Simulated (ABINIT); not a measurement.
# Li3OBr (Pm-3m): G0W0 with ABINIT, start to end

How does a plane-wave GW calculation on Li3OBr (Pm-3m) run from the first input to the gap?

Program: ABINIT 10.8.3. Level of theory: LDA and many-body steps on it, plane waves. Results are calculated unless marked as measured.

**1. Set-up**

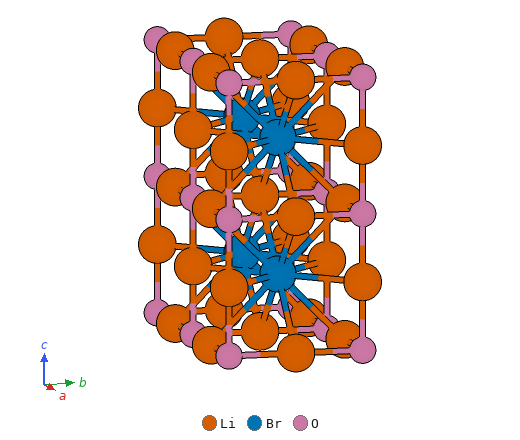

The cell as given, slightly off an axis (lithium orange, bromine blue, oxygen pink). 2×1×2 cells are drawn. Some periodic images of atoms are drawn too.

The cell and positions are those that the Materials Project relaxed with its own functionals (PBE, PBE+U or r2SCAN), kept fixed.

**2. Ground state**

This step: ABINIT 10.8.3; DFT, LDA, plane waves, norm-conserving pseudopotentials.

The ground-state density comes first.

The input, run.abi:

```
acell 3*1.0 Angstrom
rprim 
  3.948643000000 0.000000000000 0.000000000000
  0.000000000000 3.948643000000 0.000000000000
  0.000000000000 0.000000000000 3.948643000000
ntypat 3
znucl 3 35 8
natom 5
typat 1 1 1 2 3
xred 
  0.500000000000 0.000000000000 0.000000000000
  0.000000000000 0.000000000000 0.500000000000
  0.000000000000 0.500000000000 0.000000000000
  0.500000000000 0.500000000000 0.500000000000
  0.000000000000 0.000000000000 0.000000000000
pp_dirpath "pseudos"
pseudos "Li.upf, Br.upf, O.upf"
ecut 36
ngkpt 6 6 6
nshiftk 1
shiftk 0 0 0
kptopt 1
chksymbreak 0
nband 17
occopt 1
tolvrs 1e-10
nstep 60
prtwf 0
optforces 0
optstress 0
indata_prefix "in"
outdata_prefix "out"
tmpdata_prefix "tmp"
```

Run with:

```console
$ OMP_NUM_THREADS=1 mpirun -n 4 abinit run.abi > log
```

Numbers of over 12 decimals in the logs are rounded to 6 here.

What it wrote:

```text
.Version 10.8.3 of ABINIT. v10.8.2 released Aug 2026.

 Symmetries : space group Pm -3 m (#221); Bravais cP (primitive cubic)
================================================================================
 Values of the parameters that define the memory need of the present run
     intxc =       0    ionmov =       0      iscf =       7    lmnmax =       6
     lnmax =       6     mgfft =      45  mpssoang =       3    mqgrid =    3001
     natom =       5  nloc_mem =       1    nspden =       1   nspinor =       1
    nsppol =       1      nsym =      48    n1xccc =    2501    ntypat =       3
    occopt =       1   xclevel =       1
-    mband =          17        mffmem =           1         mkmem =           5
       mpw =        4314          nfft =       91125          nkpt =          20
================================================================================
  Rough estimation (10% accuracy) of disk space for files :
================================================================================

--------------------------------------------------------------------------------
------------- Echo of variables that govern the present computation ------------
--------------------------------------------------------------------------------
 -outvars: echo values of preprocessed input variables --------
            acell      1.8897261259E+00  1.8897261259E+00  1.8897261259E+00 Bohr

      chksymbreak           0
             ecut      3.60000000E+01 Hartree
-          fftalg         312

              ixc       -1012
              kpt      0.00000000E+00  0.00000000E+00  0.00000000E+00
                       1.66666667E-01  0.00000000E+00  0.00000000E+00
                       3.33333333E-01  0.00000000E+00  0.00000000E+00
                       5.00000000E-01  0.00000000E+00  0.00000000E+00
                       1.66666667E-01  1.66666667E-01  0.00000000E+00
                       3.33333333E-01  1.66666667E-01  0.00000000E+00
                       5.00000000E-01  1.66666667E-01  0.00000000E+00
                       3.33333333E-01  3.33333333E-01  0.00000000E+00
                       5.00000000E-01  3.33333333E-01  0.00000000E+00
   [... 9 further rows ...]
                       5.00000000E-01  5.00000000E-01  3.33333333E-01
                       5.00000000E-01  5.00000000E-01  5.00000000E-01
         kptrlatt        6    0    0      0    6    0      0    0    6
          kptrlen      4.47711230E+01
P           mkmem           5
            natom           5
            nband          17
            ngfft          45      45      45
             nkpt          20
            nstep          60
             nsym          48
           ntypat           3
              occ      2.000000  2.000000  2.000000  2.000000  2.000000  2.000000
                       2.000000  2.000000  2.000000  2.000000  2.000000  0.000000
                       0.000000  0.000000  0.000000  0.000000  0.000000
        optforces           0
        optstress           0
            prtwf           0
            rprim      3.9486430000E+00  0.0000000000E+00  0.0000000000E+00
[...]
spgroup         221

           tolvrs      1.00000000E-10

             xred      5.0000000000E-01  0.0000000000E+00  0.0000000000E+00
[...]
znucl        3.00000   35.00000    8.00000

================================================================================

 chkinp: Checking input parameters for consistency.

================================================================================
== DATASET  1 ==================================================================
-   mpi_nproc: 4, omp_nthreads: 1 (-1 if OMP is not activated)

--- !DatasetInfo
iteration_state: {dtset: 1, }
dimensions: {natom: 5, nkpt: 20, mband: 17, nsppol: 1, nspinor: 1, nspden: 1, mpw: 4314, }
cutoff_energies: {ecut:  36.0, pawecutdg:  -1.0, }
electrons: {nelect:   2.20000000E+01, charge:   0.00000000E+00, occopt:   1.00000000E+00, tsmear:   1.00000000E-02, }

 Real(R)+Recip(G) space primitive vectors, cartesian coordinates (Bohr,Bohr^-1):
 R(1)=  7.4618538  0.0000000  0.0000000  G(1)=  0.1340150  0.0000000  0.0000000
 R(2)=  0.0000000  7.4618538  0.0000000  G(2)=  0.0000000  0.1340150  0.0000000
 R(3)=  0.0000000  0.0000000  7.4618538  G(3)=  0.0000000  0.0000000  0.1340150
 Unit cell volume ucvol=  4.1547052E+02 bohr^3
 Angles (23,13,12)=  9.00000000E+01  9.00000000E+01  9.00000000E+01 degrees

 getcut: wavevector=  0.0000  0.0000  0.0000  ngfft=  45  45  45
         ecut(hartree)=     36.000   => boxcut(ratio)=   2.18318

--- Pseudopotential description ------------------------------------------------
- Li Generated using ONCVPSP code by D. R. Hamann
-  3.00000   3.00000  180309                  znucl, zion, pspdat
12 -1012 1 -1 1944                            pspcod,pspxc,lmax,lloc,mmax
     nproj     2     2     0
  pspatm : epsatm=    2.61415252
         --- l  ekb(1:nproj) -->
[...]
pspatm: atomic psp has been read  and splines computed

- Br Generated using ONCVPSP code by D. R. Hamann
- 35.00000   7.00000  180309                  znucl, zion, pspdat
12 -1012 2 -1 1084                            pspcod,pspxc,lmax,lloc,mmax
     nproj     2     2     2
  pspatm : epsatm=   10.24179696
         --- l  ekb(1:nproj) -->
[...]
pspatm: atomic psp has been read  and splines computed

- O Generated using ONCVPSP code by D. R. Hamann
-  8.00000   6.00000  201201                  znucl, zion, pspdat
12 -1012 2 -1 926                             pspcod,pspxc,lmax,lloc,mmax
     nproj     2     2     1
  pspatm : epsatm=    6.27558587
         --- l  ekb(1:nproj) -->
[...]
2   -1.033686
 pspatm: atomic psp has been read  and splines computed

   5.35916489E+02                                ecore*ucvol(ha*bohr**3)
--------------------------------------------------------------------------------

_setup2: Arith. and geom. avg. npw (full set) are    4287.375    4287.348

================================================================================

--- !BeginCycle
iteration_state: {dtset: 1, }
solver: {iscf: 7, nstep: 60, nline: 4, wfoptalg: 0, }
tolerances: {tolvrs: 1.00E-10, }

     iter   Etot(hartree)      deltaE(h)  residm     vres2
 ETOT  1  -53.557090427252    -5.356E+01 4.860E-02 1.993E+03
 ETOT  2  -53.314394639113     2.427E-01 6.711E-02 2.213E+03
 ETOT  3  -53.844843766649    -5.304E-01 1.274E-02 2.325E+02
 ETOT  4  -53.884301625635    -3.946E-02 7.927E-03 6.787E+00
 ETOT  5  -53.885492227501    -1.191E-03 7.114E-04 2.228E+00
 ETOT  6  -53.885915415871    -4.232E-04 3.572E-04 1.183E-01
 ETOT  7  -53.885934596439    -1.918E-05 2.416E-03 3.550E-03
 ETOT  8  -53.885935078308    -4.819E-07 4.698E-04 1.374E-05
 ETOT  9  -53.885935079221    -9.130E-10 1.700E-03 6.884E-08
 ETOT 10  -53.885935079229    -7.937E-12 1.205E-04 7.842E-11

 At SCF step   10       vres2   =  7.84E-11 < tolvrs=  1.00E-10 =>converged.

--- !ResultsGS
iteration_state: {dtset: 1, }
comment   : Summary of ground state results
lattice_vectors:
- [  7.4618538,   0.0000000,   0.0000000, ]
- [  0.0000000,   7.4618538,   0.0000000, ]
- [  0.0000000,   0.0000000,   7.4618538, ]
lattice_lengths: [   7.46185,    7.46185,    7.46185, ]
lattice_angles: [ 90.000,  90.000,  90.000, ] # degrees, (23, 13, 12)
lattice_volume:   4.1547052E+02
convergence: {deltae: -7.937E-12, res2:  7.842E-11, residm:  1.205E-04, diffor:  0.000E+00, }
etotal    :  -5.38859351E+01
entropy   :   0.00000000E+00
fermie    :   6.90579911E-02
cartesian_stress_tensor: null
pressure_GPa: null
xred      :
- [  5.0000E-01,   0.0000E+00,   0.0000E+00, Li]
- [  0.0000E+00,   0.0000E+00,   5.0000E-01, Li]
- [  0.0000E+00,   5.0000E-01,   0.0000E+00, Li]
- [  5.0000E-01,   5.0000E-01,   5.0000E-01, Br]
- [  0.0000E+00,   0.0000E+00,   0.0000E+00,  O]
cartesian_forces: null
force_length_stats: {min: null, max: null, mean: null, }

 Integrated electronic density in atomic spheres:
 ------------------------------------------------
 Atom  Sphere_radius  Integrated_density
[...]
================================================================================

 ----iterations are completed or convergence reached----

 Mean square residual over all n,k,spin=   96.331E-08; max=  12.049E-05
 reduced coordinates (array xred) for    5 atoms
       0.500000000000      0.000000000000      0.000000000000
       0.000000000000      0.000000000000      0.500000000000
       0.000000000000      0.500000000000      0.000000000000
       0.500000000000      0.500000000000      0.500000000000
       0.000000000000      0.000000000000      0.000000000000
 rms dE/dt=  0.0000E+00; max dE/dt=  0.0000E+00; dE/dt below (all hartree)
    1       0.000000000000      0.000000000000      0.000000000000
    2       0.000000000000      0.000000000000      0.000000000000
    3       0.000000000000      0.000000000000      0.000000000000
    4       0.000000000000      0.000000000000      0.000000000000
    5       0.000000000000      0.000000000000      0.000000000000

 cartesian coordinates (angstrom) at end:
    1      1.974322     0.000000     0.000000
    2      0.000000     0.000000     1.974322
    3      0.000000     1.974322     0.000000
    4      1.974322     1.974322     1.974322
    5      0.000000     0.000000     0.000000
 length scales=  1.889726125908  1.889726125908  1.889726125908 bohr
              =  1.000000000000  1.000000000000  1.000000000000 angstroms
 prteigrs : about to open file out_EIG
 Fermi (or HOMO) energy (hartree) =   0.06906   Average Vxc (hartree)=  -0.35888
 Eigenvalues (hartree) for nkpt=  20  k points:
 kpt#   1, nband= 17, wtk=  0.00463, kpt=  0.0000  0.0000  0.0000 (reduced coord)
  -1.49886   -1.49642   -1.49642   -0.48496   -0.44944   -0.03981   -0.03981   -0.03981
   0.05381    0.05381    0.05381    0.23300    0.29443    0.29443    0.48905    0.48933
   0.48956
 prteigrs : prtvol=0 or 1, do not print more k-points.

--- !EnergyTerms
iteration_state     : {dtset: 1, }
comment             : Components of total free energy in Hartree
kinetic             :  3.09836151574248E+01
hartree             :  1.13381706022819E+01
xc                  : -1.42078290322110E+01
Ewald energy        : -3.35274929389317E+01
psp_core            :  1.28990256255483E+00
local_psp           : -3.59312771478406E+01
non_local_psp       : -1.38310242825076E+01
total_energy        : -5.38859350792294E+01
total_energy_eV     : -1.46631099266677E+03
band_energy         : -1.08712711815003E+01

== END DATASET(S) ==============================================================
================================================================================

 -outvars: echo values of variables after computation  --------
           etotal     -5.3885935079E+01
            nband          17
             nkpt          20
          spgroup         221
 [... the other variables as echoed above ...]

 Calculation completed.
```

The job ended after 13 s (4 MPI ranks of Intel Xeon Platinum 8488C (Sapphire Rapids), shared host; peak memory 0.37 GiB; 52 s of CPU time).

Numbers from this step:

| Item | Value |
| --- | --- |
| total energy | -1466.3110 eV |
| gap | 4.253 eV |
| k of the valence top | 0.5, 0.5, 0 |
| k of the conduction bottom | 0.5, 0.5, 0 |
| least direct gap | 4.253 eV |

The gap is direct, at (0.500, 0.500, 0.000).

(Continued in part 2 of 3.)

[Paths, hosts, dates, memory and timing lines, banners, echoed tables and standing remarks are left out of the program output.]

[Logs are printed without paths, hosts, clocks, repeated set-up lines and the standing remarks that a program may print on its own settings, such as how far it seeks lower states.]

[Runs of the session that timed out or met a known fault of the program may be left out.]

[Hosts, paths, dates, database ids (printed as entryN), source tags and the programs' standing remarks are cut or masked in the printed files.]

[G0W0 gaps are taken among the corrected bands and points alone; a level outside them can change the order at an edge.]

[Where the unnamed code stands beside ABINIT at settings called matched, ABINIT's density can come from a denser mesh and the files from another edition; pairs whose starting gaps differed by over 0.03 eV were left out, so agreement reads better than it is.]
